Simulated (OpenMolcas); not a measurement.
**Cu²⁺: multiconfigurational calculation**

- system: Cu²⁺, among 5 point charges of −1.6 e at 1.83 Å, square pyramid (C4v), axial distortion 0.87, whose field is part of the energies.
- method: state-averaged SS-CASPT2, IPEA shift 0.25, imaginary shift 0.1 hartree, closed shells 3s 3p correlated, active space 9 electrons in the shell 3d, basis ANO-RCC-VDZP, DKH2 scalar Hamiltonian, spin-orbit coupling by RASSI with atomic mean-field integrals (OpenMolcas)

## Input file
```
&GATEWAY
Coord
1

Cu 0.0 0.0 0.0
Basis=ANO-RCC-VDZP
Group=NoSym
NoMove
AngMom=0.0 0.0 0.0
AMFI
XField
5 Angstrom 0
1.830000 0.000000 0.000000 -1.600000
0.000000 1.830000 0.000000 -1.600000
-1.830000 0.000000 0.000000 -1.600000
0.000000 -1.830000 0.000000 -1.600000
0.000000 0.000000 1.592100 -1.600000
&SEWARD
&RASSCF
FileOrb=start.orb
Symmetry=1
Spin=2
nActEl=9 0 0
Inactive=9
Ras2=5
CIRoot=5 5 1
SDav=5
CIMx=300
Iter=120 100
PrWF=0.3
OrbListing=Nothing
MaxOrb=0
>>> COPY $Project.JobIph JOB001
&RASSI
NrOfJobIphs=1 5
1 2 3 4 5
IphNames
JOB001
EJob
SpinOrbit
DIPRint=1.0
SOCoupling=1000.0
Subsets=2
Property=9
'ANGMOM' 1 'ANGMOM' 2 'ANGMOM' 3 'MLTPL  1' 1 'MLTPL  1' 2 'MLTPL  1' 3
'AMFI' 1 'AMFI' 2 'AMFI' 3
SOProperty=3
'ANGMOM' 1 'ANGMOM' 2 'ANGMOM' 3
>>> COPY JOB001 $Project.JobIph
&CASPT2
Multistate=5 1 2 3 4 5
NoMult
Frozen=5
IPEA=0.25
Imaginary=0.1
MaxIter=60
WThr=0.0 0.3 0.05
PrWF=0.5
NoMix
```

The file start.orb holds starting orbitals from an earlier step. A driver script formed the levels outside the program, from RASSI's spin-orbit matrix and the CASPT2 energies (for multi-state variants, the effective Hamiltonian), averaged over the components of each term or state. The log and the time are those of the CASPT2 step.

Hardware: 1 thread of Arm Neoverse V2, 24 GiB of memory available, shared host.

Run as:
```bash
OMP_NUM_THREADS=1 MOLCAS_MEM=1689 MOLCAS_PROJECT=a pymolcas a.inp > a.log  # once for each step of the input, in one work folder
```

## Output (extracts)
```
--- CASPT2 ---
Orbital specifications:
      -----------------------

      Symmetry species                           1
                                                 a
      Frozen orbitals                            5
      Inactive orbitals                          4
      Active orbitals                            5
      Secondary orbitals                        20
      Deleted orbitals                           0
      Number of basis functions                 34
Type of calculation                        SS-CASPT2
      Fock operator                              state-specific
      IPEA shift                                 0.25
      Real shift                                 0.00
      Imaginary shift                            0.10
      The input orbitals will be transformed to quasi-canonical
Reference energy:       -1657.0584004373
      E2 (Non-variational):      -0.5529864286
      Shift correction:          -0.0001990252
      E2 (Variational):          -0.5531854538
      Total energy:           -1657.6115858912
      Residual norm:              0.0000001840
      Reference weight:           0.92061
      Contributions to the CASPT2 correlation energy
      Active & Virtual Only:         -0.3240683150
      One Inactive Excited:          -0.1789522630
      Two Inactive Excited:          -0.0499658505
Reference energy:       -1657.0405737531
      E2 (Non-variational):      -0.5497569855
      Shift correction:          -0.0002011017
      E2 (Variational):          -0.5499580872
      Total energy:           -1657.5905318402
      Residual norm:              0.0000004918
      Reference weight:           0.92111
      Contributions to the CASPT2 correlation energy
      Active & Virtual Only:         -0.3216792215
      One Inactive Excited:          -0.1781684094
      Two Inactive Excited:          -0.0499093546
::    CASPT2 Root  1     Total energy:  -1657.61158589
::    CASPT2 Root  2     Total energy:  -1657.59053184
::    CASPT2 Root  3     Total energy:  -1657.57110443
::    CASPT2 Root  4     Total energy:  -1657.57110443
::    CASPT2 Root  5     Total energy:  -1657.55542947
```

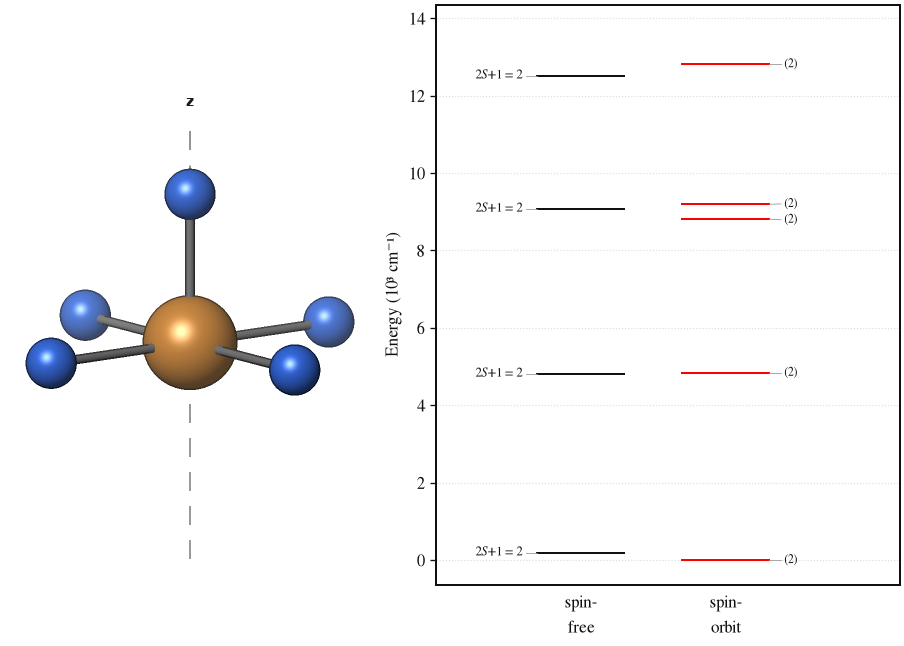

Fig. 1: Cu²⁺ (3d⁹) among 5 point charges of −1.6 e at 1.83 Å, arranged as: square pyramid (C4v), axial distortion 0.87, with its levels. Labels give the representation in O, Td, D4 or D3 as the site allows (double group for half-integer spin) where it could be assigned and, in brackets, the degeneracy; spin-free states, where drawn, share the zero of the spin-orbit levels. The ground level is a Kramers doublet, 100 % from states of spin multiplicity 2. Its principal g values are 2.07, 2.07 and 3.33. The next level lies at 4,840 cm⁻¹.

## Results in brief

```tsv
quantity	value
outcome	converged
energy of the lowest spin-free term	−1657.61159 hartree
energy of the lowest spin-orbit level	−1657.61244 hartree
CASPT2 correlation energy	−0.5532 hartree
largest spread among components of a term	0.0 cm⁻¹
lowest reference weight	0.921
wall time	0.57 s
```

## Notes

Caveats: point charges lack covalency, field too small at true ligand charges.
